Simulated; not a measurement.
**Te_Si (0) in a 48-atom cell of ThSiO4 (I4_1/amd)**

Aim: the structure, spin and electronic states of Te_Si in ThSiO4 (I4_1/amd) with charge 0. The model is a cell of 48 host atoms with 1 Si taken out and 1 Te put in.

Calculated with an electronic-structure code; plane-wave PAW DFT, PBEsol; relaxation and single points of a defect supercell.

## Step 1: Set-up

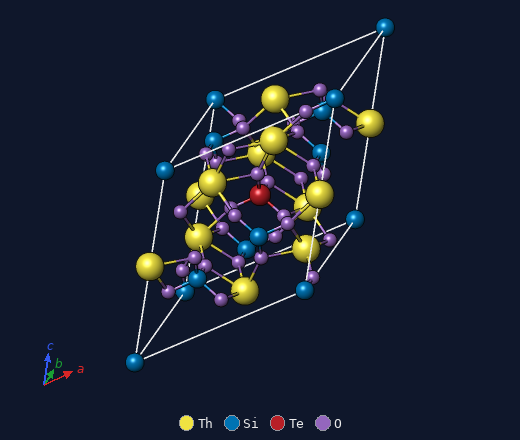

The cell as given, slightly off an axis (thorium yellow, silicon blue, tellurium red, oxygen purple). Bonds to atoms that aren't drawn are left out. Some periodic images of atoms are drawn too.

The cell holds 48 atoms: 8 Th, 7 Si, 1 Te and 32 O. Its edges and angles: a = 9.515 Å, b = 9.515 Å, c = 10.083 Å, α = 58.0°, β = 58.0°, γ = 64.0°. It derives from ThSiO4 (space group I4_1/amd). Nearest the centre at fractional (0.500, 0.500, 0.500): Te11 at 0.00 Å, O18 at 1.64 Å, O31 at 1.64 Å, O34 at 1.64 Å, O47 at 1.64 Å, Th4 at 3.15 Å, Th2 at 3.15 Å, O38 at 3.49 Å.

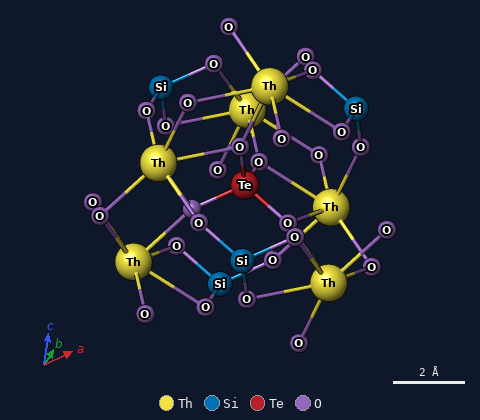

The atoms within 5 Å of the centre.

Known beforehand: the electronic dielectric constant, (3.70, 3.70, 3.93), and the static one, (13.47, 13.47, 11.97), from a response run on this crystal (DFPT, PBEsol) at that run's own cell.

The cell's shortest repeat is 9.5 Å.

## Step 2: Relaxation, PBEsol

Each atom starts 0.05 Å or so off its site in a random direction: a symmetric start keeps its symmetry, and would miss off-centre moves and Jahn–Teller distortions. Forces are taken at one point at (¼, ¼, ¼).

The input, q0.relax/input.yaml:

```yaml
crystal:
  lattice:
    - [0.0, 7.12975487, 6.30160584]
    - [7.12975487, 0.0, 6.30160584]
    - [7.12975487, 7.12975487, 0.0]
  atoms:
    - { symbol: Th, position: [0.0, 0.0, 0.5] }
    - { symbol: Th, position: [0.25, 0.25, 0.75] }
    - { symbol: Th, position: [0.5, 0.5, 0.0] }
    - { symbol: Th, position: [0.75, 0.75, 0.25] }
    - { symbol: Th, position: [0.125, 0.625, 0.375] }
    - { symbol: Th, position: [0.375, 0.875, 0.625] }
    - { symbol: Th, position: [0.625, 0.125, 0.875] }
    - { symbol: Th, position: [0.875, 0.375, 0.125] }
    - { symbol: Si, position: [0.0, 0.0, 0.0] }
    - { symbol: Si, position: [0.25, 0.25, 0.25] }
    - { symbol: Si, position: [0.5, 0.5, 0.5] }
    - { symbol: Si, position: [0.75, 0.75, 0.75] }
    - { symbol: Si, position: [0.125, 0.625, 0.875] }
    - { symbol: Si, position: [0.375, 0.875, 0.125] }
    - { symbol: Si, position: [0.625, 0.125, 0.375] }
    - { symbol: Si, position: [0.875, 0.375, 0.625] }
    - { symbol: O, position: [0.24484005, 0.42207044, 0.25515995] }
    - { symbol: O, position: [0.49484005, 0.67207044, 0.50515995] }
    - { symbol: O, position: [0.74484005, 0.92207044, 0.75515995] }
    - { symbol: O, position: [0.99484005, 0.17207044, 0.00515995] }
    - { symbol: O, position: [0.11984005, 0.79707044, 0.70292956] }
    - { symbol: O, position: [0.36984005, 0.04707044, 0.95292956] }
    - { symbol: O, position: [0.61984005, 0.29707044, 0.20292956] }
    - { symbol: O, position: [0.86984005, 0.54707044, 0.45292956] }
    - { symbol: O, position: [0.04707044, 0.36984005, 0.63015995] }
    - { symbol: O, position: [0.29707044, 0.61984005, 0.88015995] }
    - { symbol: O, position: [0.54707044, 0.86984005, 0.13015995] }
    - { symbol: O, position: [0.79707044, 0.11984005, 0.38015995] }
    - { symbol: O, position: [0.17207044, 0.99484005, 0.82792956] }
    - { symbol: O, position: [0.42207044, 0.24484005, 0.07792956] }
    - { symbol: O, position: [0.67207044, 0.49484005, 0.32792956] }
    - { symbol: O, position: [0.92207044, 0.74484005, 0.57792956] }
    - { symbol: O, position: [0.07792956, 0.25515995, 0.24484005] }
    - { symbol: O, position: [0.32792956, 0.50515995, 0.49484005] }
    - { symbol: O, position: [0.57792956, 0.75515995, 0.74484005] }
    - { symbol: O, position: [0.82792956, 0.00515995, 0.99484005] }
    - { symbol: O, position: [0.20292956, 0.88015995, 0.29707044] }
    - { symbol: O, position: [0.45292956, 0.13015995, 0.54707044] }
    - { symbol: O, position: [0.70292956, 0.38015995, 0.79707044] }
    - { symbol: O, position: [0.95292956, 0.63015995, 0.04707044] }
    - { symbol: O, position: [0.13015995, 0.45292956, 0.86984005] }
    - { symbol: O, position: [0.38015995, 0.70292956, 0.11984005] }
    - { symbol: O, position: [0.63015995, 0.95292956, 0.36984005] }
    - { symbol: O, position: [0.88015995, 0.20292956, 0.61984005] }
    - { symbol: O, position: [0.00515995, 0.82792956, 0.17207044] }
    - { symbol: O, position: [0.25515995, 0.07792956, 0.42207044] }
    - { symbol: O, position: [0.50515995, 0.32792956, 0.67207044] }
    - { symbol: O, position: [0.75515995, 0.57792956, 0.92207044] }
  supercell: [1, 1, 1]
  defects: [{ substitution: { at: 10, symbol: Te } }]
basis:
  ecutwfc: 420
  xc_grid: 2
hamiltonian:
  xc: pbesol
kpoints:
  mp_grid: { grid: [1, 1, 1], shift: [0.25, 0.25, 0.25] }
scf:
  occupations: { method: fixed }
  max_iter: 60
output:
  forces: true
  charged_corrections: { epsilon: [3.7, 3.7, 3.93], static_epsilon: [13.47, 13.47, 11.97] }
relax:
  f_tol: 0.02
  max_steps: 80
  random_displacement: { amplitude: 0.05, seed: 2286 }
checkpoint:
  write: "../q0.relax.run"
  compress: false
  write_wavefunctions: true
  write_every: 100000
```

Run with:

```console
dft run input.yaml --threads 4 --pin off --max-ram 7536MiB --backend cpu --events-out ev --progress --plain --runs-dir out
```

Numbers of over 12 decimals in the logs are rounded to 6 here.

Output:

```text
[... repeated set-up lines and file paths are left out, and long positions are rounded to six places ...]
Engine: dft, aarch64-unknown-linux-gnu
Pseudopotentials: kind: paw
Pseudopotential: Th, paw, valence charge 12, recommended cutoff 420 eV (normal), Th.paw
Pseudopotential: Si, paw, valence charge 4, recommended cutoff 420 eV (normal), Si.paw
Pseudopotential: Te, paw, valence charge 16, recommended cutoff 420 eV (normal), Te.paw
Pseudopotential: O, paw, valence charge 6, recommended cutoff 420 eV (normal), O.paw
Functional definition: PBEsol
  exchange = pbesol_x
  correlation = pbesol_c
Crystal: 48 atoms, lattice volume = 640.664 Å³
Basis set: ecut = 420 eV, 12505 PW (Γ), exchange–correlation on 128×128×144 points (8 copies of the dense FFT grid, shifted against one another)
Bands: 214, of which v1, the nominal top of the filled ones, is band 166 counted from 1 (165 counted from 0)
Symmetry: 1 space group operations
k-points: 1
Non-local potential: Th, projectors of the file, l = 0: 3, l = 1: 2, l = 2: 2, l = 3: 3
Non-local potential: Si, projectors of the file, l = 0: 2, l = 1: 2, l = 2: 2
Non-local potential: Te, projectors of the file, l = 0: 2, l = 1: 2, l = 2: 2, l = 3: 2
Non-local potential: O, projectors of the file, l = 0: 2, l = 1: 2, l = 2: 1
PAW form: soft (Blöchl's): semilocal exchange-correlation on the pseudo side does not see the compensation charge
PAW frozen core: Th, regenerated for the run's functional, and the local potential with it (the file was generated under x = pbe(κ = 0.804, μ = 0.219515), c = pbe(β = 0.066725))
PAW frozen core: Si, regenerated for the run's functional, and the local potential with it (the file was generated under x = pbe(κ = 0.804, μ = 0.219515), c = pbe(β = 0.066725))
PAW frozen core: Te, regenerated for the run's functional, and the local potential with it (the file was generated under x = pbe(κ = 0.804, μ = 0.219515), c = pbe(β = 0.066725))
PAW frozen core: O, regenerated for the run's functional, and the local potential with it (the file was generated under x = pbe(κ = 0.804, μ = 0.219515), c = pbe(β = 0.066725))
PAW one-centre angular grid: Th, 590 points (default); XC on 64 Gauss nodes
PAW one-centre angular grid: Si, 110 points (default); XC on 64 Gauss nodes
PAW one-centre angular grid: Te, 590 points (default); XC on 64 Gauss nodes
PAW one-centre angular grid: O, 110 points (default); XC on 64 Gauss nodes
Initial density: superposition of atomic densities (neutral atoms: chi_scale 0, normalization atom), corrected by the library's trained network
Initial wavefunctions: pseudopotential atomic-orbital guess
Functional: x = pbesol(κ = 0.804, μ = 0.123457), c = pbesol(β = 0.046)
SCF iter   1: F=—  HF=-133713.350801 eV  |F-HF|=—  |Δ(HF+E_count)|=         —  Δρ=2.14e-2  dr2=4.77e0  ethr=1.77e-3  ⟨swp⟩=8.0  Hψ=837  notcnv=0  defer=45
preconditioner: auto → Resta (q_TF=auto, 2.445 Å⁻¹)  ε∞=4.9  [insulator: Δε(μ)=1.159 eV  Ē_g=13.032 eV  n_scr=160 (ndim 8)  ℏωp=25.6 eV  f_vac=0.033  ε∞_Penn≈4.9]
SCF iter   2: F=—  HF=-133712.349175 eV  |F-HF|=—  |Δ(HF+E_count)|=    1.00e0  Δρ=6.98e-3  dr2=4.68e-1  ethr=1.44e-3  ⟨swp⟩=4.0  Hψ=338  notcnv=0  defer=42
SCF iter   3: F=—  HF=-133712.253776 eV  |F-HF|=—  |Δ(HF+E_count)|=   9.54e-2  Δρ=2.65e-3  dr2=1.13e-1  ethr=1.41e-4  ⟨swp⟩=4.0  Hψ=392  notcnv=0  defer=46
SCF iter   4: F=—  HF=-133712.230018 eV  |F-HF|=—  |Δ(HF+E_count)|=   2.38e-2  Δρ=1.16e-3  dr2=1.03e-2  ethr=3.42e-5  ⟨swp⟩=4.0  Hψ=353  notcnv=0  defer=46
SCF iter   5: F=—  HF=-133712.229550 eV  |F-HF|=—  |Δ(HF+E_count)|=   4.68e-4  Δρ=4.63e-4  dr2=1.60e-3  ethr=3.10e-6  ⟨swp⟩=2.0  Hψ=334  notcnv=0  defer=46
SCF iter   6: F=—  HF=-133712.230360 eV  |F-HF|=—  |Δ(HF+E_count)|=   8.10e-4  Δρ=2.91e-4  dr2=5.00e-4  ethr=4.81e-7  ⟨swp⟩=4.0  Hψ=369  notcnv=0  defer=46
SCF iter   7: F=—  HF=-133712.230322 eV  |F-HF|=—  |Δ(HF+E_count)|=   3.81e-5  Δρ=6.43e-5  dr2=3.06e-5  ethr=1.51e-7  ⟨swp⟩=3.0  Hψ=333  notcnv=0  defer=46
SCF iter   8: F=—  HF=-133712.230340 eV  |F-HF|=—  |Δ(HF+E_count)|=   1.76e-5  Δρ=3.83e-5  dr2=1.05e-5  ethr=3.01e-9  ⟨swp⟩=7.0  Hψ=706  notcnv=0
SCF iter   9: F=-133712.230340 eV  HF=-133712.230340 eV  |F-HF|=5.07e-7  |Δ(HF+E_count)|=   4.67e-7  Δρ=1.46e-5  dr2=1.61e-6  ethr=3.01e-9  ⟨swp⟩=7.0  Hψ=699  notcnv=0
SCF 1 converged in 9 iterations: F = -133712.230340 eV  dr2 = 1.61e-6
  greatest PAW one-centre occupation: 1.001 electrons in one spin orbital (limit 2), on the Te atom at site 10 (counted from 0), in its partial waves of l = 2
relax step   1: F+E_penalty+E_count = -133712.23033990 eV  Δ(F+E_penalty+E_count) = +0.000e0 eV  max|allowed force component| = 1.218e1 eV/Å  Δτ_max = 0.0000 Å  (9 SCF iters, dr2 threshold 1.00e-5 eV, accepted)
[... the SCF cycles and remarks between the steps are left out from here to the last step ...]
relax step   2: F+E_penalty+E_count = -133718.96260406 eV  Δ(F+E_penalty+E_count) = -6.732e0 eV  max|allowed force component| = 4.267e0 eV/Å  Δτ_max = 0.1993 Å  (7 SCF iters, dr2 threshold 1.00e-4 eV, accepted)
relax step   3: F+E_penalty+E_count = -133721.44711083 eV  Δ(F+E_penalty+E_count) = -2.485e0 eV  max|allowed force component| = 2.467e0 eV/Å  Δτ_max = 0.2000 Å  (7 SCF iters, dr2 threshold 1.00e-4 eV, accepted)
relax step   4: F+E_penalty+E_count = -133722.21270420 eV  Δ(F+E_penalty+E_count) = -7.656e-1 eV  max|allowed force component| = 1.158e0 eV/Å  Δτ_max = 0.1985 Å  (7 SCF iters, dr2 threshold 1.00e-4 eV, accepted)
relax step   5: F+E_penalty+E_count = -133722.49325347 eV  Δ(F+E_penalty+E_count) = -2.805e-1 eV  max|allowed force component| = 5.702e-1 eV/Å  Δτ_max = 0.2000 Å  (7 SCF iters, dr2 threshold 1.00e-4 eV, accepted)
relax step   6: F+E_penalty+E_count = -133722.61264844 eV  Δ(F+E_penalty+E_count) = -1.194e-1 eV  max|allowed force component| = 5.661e-1 eV/Å  Δτ_max = 0.1091 Å  (6 SCF iters, dr2 threshold 7.16e-5 eV, accepted)
relax step   7: F+E_penalty+E_count = -133722.81534187 eV  Δ(F+E_penalty+E_count) = -2.027e-1 eV  max|allowed force component| = 3.556e-1 eV/Å  Δτ_max = 0.2000 Å  (7 SCF iters, dr2 threshold 7.77e-5 eV, accepted)
relax step   8: F+E_penalty+E_count = -133722.84415311 eV  Δ(F+E_penalty+E_count) = -2.881e-2 eV  max|allowed force component| = 3.788e-1 eV/Å  Δτ_max = 0.0798 Å  (6 SCF iters, dr2 threshold 4.99e-5 eV, accepted)
relax step   9: F+E_penalty+E_count = -133722.86336750 eV  Δ(F+E_penalty+E_count) = -1.921e-2 eV  max|allowed force component| = 6.132e-2 eV/Å  Δτ_max = 0.0323 Å  (5 SCF iters, dr2 threshold 5.66e-5 eV, accepted)
relax step  10: F+E_penalty+E_count = -133722.86505787 eV  Δ(F+E_penalty+E_count) = -1.690e-3 eV  max|allowed force component| = 3.489e-2 eV/Å  Δτ_max = 0.0134 Å  (7 SCF iters, accepted)
SCF iter   1: F=—  HF=-133722.864661 eV  |F-HF|=—  |Δ(HF+E_count)|=         —  Δρ=2.11e-4  dr2=1.84e-4  ethr=4.14e-7  ⟨swp⟩=5.0  Hψ=440  notcnv=0  defer=46
SCF iter   2: F=—  HF=-133722.864620 eV  |F-HF|=—  |Δ(HF+E_count)|=   4.03e-5  Δρ=1.12e-4  dr2=5.46e-5  ethr=5.54e-8  ⟨swp⟩=2.0  Hψ=388  notcnv=0  defer=46
SCF iter   3: F=—  HF=-133722.865334 eV  |F-HF|=—  |Δ(HF+E_count)|=   7.13e-4  Δρ=3.56e-5  dr2=6.85e-6  ethr=1.64e-8  ⟨swp⟩=2.0  Hψ=269  notcnv=0  defer=44
SCF iter   4: F=—  HF=-133722.865332 eV  |F-HF|=—  |Δ(HF+E_count)|=   1.25e-6  Δρ=1.10e-5  dr2=7.56e-7  ethr=2.06e-9  ⟨swp⟩=2.0  Hψ=325  notcnv=0  defer=44
SCF iter   5: F=-133722.865332 eV  HF=-133722.865332 eV  |F-HF|=2.91e-9  |Δ(HF+E_count)|=   1.48e-9  Δρ=3.57e-6  dr2=9.39e-8  ethr=3.01e-11  ⟨swp⟩=3.0  Hψ=844  notcnv=0
SCF 11 converged in 5 iterations: F = -133722.865332 eV  dr2 = 9.39e-8
relax step  11: F+E_penalty+E_count = -133722.86533239 eV  Δ(F+E_penalty+E_count) = -2.745e-4 eV  max|allowed force component| = 4.033e-3 eV/Å  Δτ_max = 0.0040 Å  (5 SCF iters, accepted)
NSCF: frozen V_eff on 1 k-points
the band table was solved once a step of the walk had ended and its energy, with any forces and stress, was formed, with the checks that follow a solve (1064 applications of the Hamiltonian). They found nothing against the state; [...]
SCF converged after 5 iterations
Free energy (F): -133722.865332 eV
Harris-Foulkes:  -133722.865332 eV  (|F-HF|=2.91e-9)
Internal energy: -133722.865332 eV  (E = F + TS)
E sigma→0 (E₀):  -133722.865332 eV
Fermi energy:    8.835937 eV
--- Per-component energies (eV) ---
  E_band       = -542.150358
  E_kinetic    = 7987.684345
  E_local      = -16782.145974  (includes V_loc(G=0)·N_el)
  E_nonlocal   = 2677.418979
  E_hartree    = 6200.112976
  E_xc         = -5965.471862
  E_vxc        = -4896.241514  (∫ρ·V_xc dr)
  E_paw        = -107949.528183  (= ΣΔE_a)
  E_vpaw       = -1929.170055  (= ΣTr[D̂ρ^β])
  E_aug_tail   = 0.079058  (compensation charges beyond the density's cutoff)
  E_ewald      = -19893.838252
  E_core_change = 2.823582  (= ΣΔE_core)
  E_smearing   = -0.000000  (= −TS)
  E_closure    = 0.000000  (closes the sum)
  Σ components = -133722.865332   (vs F -133722.865332, Δ=0.00e0)
--- Forces (eV/Å), atoms counted from 1 ---
  atom   1  Th     0.00017534    -0.00032445    -0.00012544
  atom   2  Th    -0.00283903    -0.00197507     0.00087292
  [... 1 atom left out ...]
  atom   4  Th     0.00133215     0.00380279     0.00128262
  [... 6 atoms left out ...]
  atom  11  Te    -0.00107578     0.00032138    -0.00183382
  [... 6 atoms left out ...]
  atom  18  O     -0.00029639     0.00034904     0.00156293
  [... 8 atoms left out ...]
  atom  27  O      0.00098913    -0.00036245    -0.00018038
  [... 3 atoms left out ...]
  atom  31  O     -0.00112141     0.00013706    -0.00011404
  [... 2 atoms left out ...]
  atom  34  O      0.00144413     0.00107398    -0.00031065
  [... 3 atoms left out ...]
  atom  38  O     -0.00079768    -0.00001745     0.00042057
  [... 2 atoms left out ...]
  atom  41  O      0.00104835    -0.00081763     0.00157384
  [... 5 atoms left out ...]
  atom  47  O     -0.00101679    -0.00081434    -0.00091928
  [... 1 atom left out ...]
  max |Σ_I F_I| component: 7.46e-5 eV/Å
--- Band table (eV) ---
  k-point 0: bands = ["-28.5608", "-28.5243", "-28.4922", "-28.4481", [... 206 left out ...] "14.2202", "14.2225", "14.2426", "14.2696"]
--- Relaxed structure (11 steps of the walk, 11 accepted, 0 SCFs on fresh bases) ---
  F+E_penalty+E_count = -133722.86533239 eV   max|allowed force component| = 4.033e-3 eV/Å
  atoms:
    - { symbol: Th, position: [0.002987, -0.002693, 0.499129] }
    - { symbol: Th, position: [0.239221, 0.245870, 0.753171] }
    [... 1 atom left out ...]
    - { symbol: Th, position: [0.754397, 0.761068, 0.245039] }
    [... 6 atoms left out ...]
    - { symbol: Te, position: [0.448247, 0.552044, 0.499078] }
    [... 6 atoms left out ...]
    - { symbol: O, position: [0.552997, 0.679071, 0.519715] }
    [... 8 atoms left out ...]
    - { symbol: O, position: [0.542726, 0.868525, 0.135838] }
    [... 3 atoms left out ...]
    - { symbol: O, position: [0.663106, 0.512670, 0.321198] }
    [... 2 atoms left out ...]
    - { symbol: O, position: [0.321227, 0.447218, 0.478480] }
    [... 3 atoms left out ...]
    - { symbol: O, position: [0.462914, 0.119157, 0.558611] }
    [... 2 atoms left out ...]
    - { symbol: O, position: [0.131778, 0.457522, 0.862405] }
    [... 5 atoms left out ...]
    - { symbol: O, position: [0.487610, 0.337231, 0.677013] }
    [... 1 atom left out ...]
```

It took 69 s on 4 threads of Arm Neoverse V1, shared host; peak memory 1.2 GiB; 4.4 min of CPU time.

Relaxation path:

```csv
step,energy less that of the first step (eV),largest force component (eV/Å)
1,0.0000,12.1770
2,-6.7323,4.2669
3,-9.2168,2.4671
4,-9.9824,1.1578
5,-10.2629,0.5702
6,-10.3823,0.5661
7,-10.5850,0.3556
8,-10.6138,0.3788
9,-10.6330,0.0613
10,-10.6347,0.0349
11,-10.6350,0.0040
```

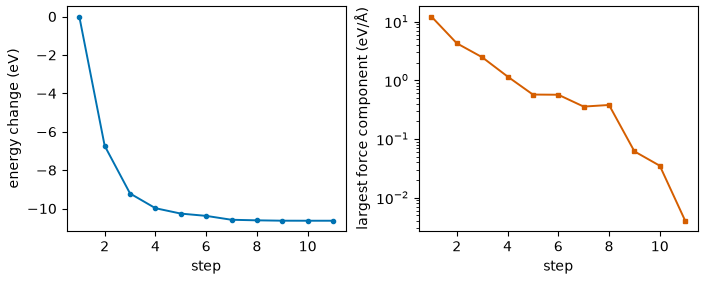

Energy and largest force along the relaxation.

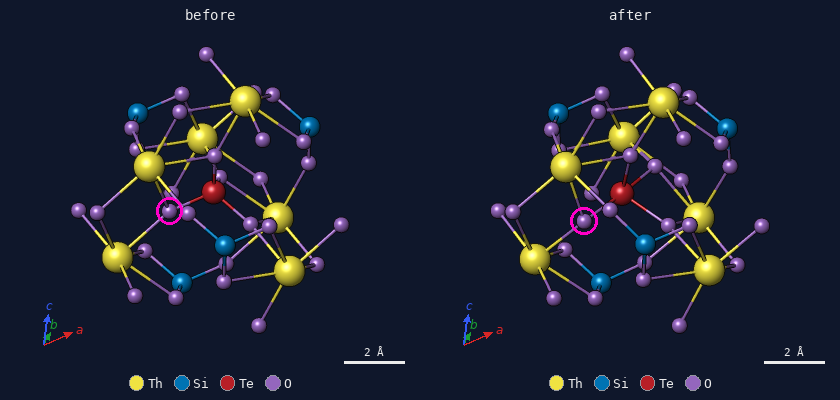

Before and after: the atoms that start within 5 Å of the centre. O34, which moves most, is ringed if it is among them.

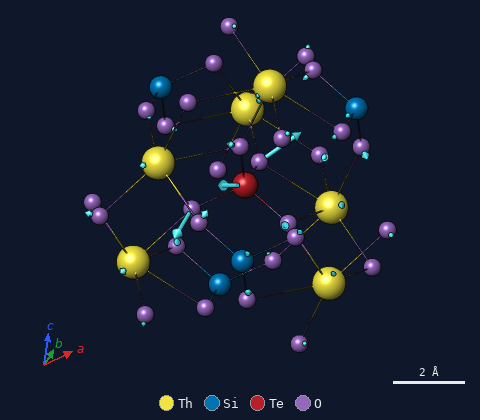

Displacements in the relaxation from the typed sites near the centre, exaggerated, the mean shift taken out; the longest in the cell stands for 0.69 Å.

The atoms that moved most (Å, from the sites as typed, ahead of the random displacement, the mean shift of all atoms taken out):

```csv
atom,dx,dy,dz,length
O34,-0.530,-0.154,-0.409,0.687
O18,0.154,0.529,0.409,0.686
Te11,0.364,-0.365,0.000,0.516
O38,0.004,0.164,-0.008,0.164
O24,-0.164,-0.004,0.008,0.164
O47,0.102,-0.079,-0.054,0.140
O31,0.079,-0.101,0.054,0.139
O25,0.040,-0.032,-0.124,0.134
```

The largest force component ends at 0.0040 eV/Å, within the tolerance of 0.02 eV/Å. The energy fell by 10.63 eV, counted from the randomly displaced start.

Neighbours of Te11 at the end:

```csv
atom,distance (Å)
O31,1.921
O47,1.921
O18,2.010
O34,2.010
O27,3.239
O41,3.239
O21,3.276
O37,3.276
Th4,3.283
Th2,3.284
```

(Continued in part 2 of 2.)

[Logs are printed without paths, hosts, clocks, repeated set-up lines and the standing remarks that a program may print on its own settings, such as how far it seeks lower states.]

[Hosts, paths, dates, database ids (printed as entryN), source tags and the programs' standing remarks are cut or masked in the printed files.]

[A defect's name tells the site on which it was built; relaxed atoms can leave that site.]

[For some hosts the program warned that the k-mesh of the response run may be too coarse for force constants and the static dielectric constant; such warnings are not shown here.]
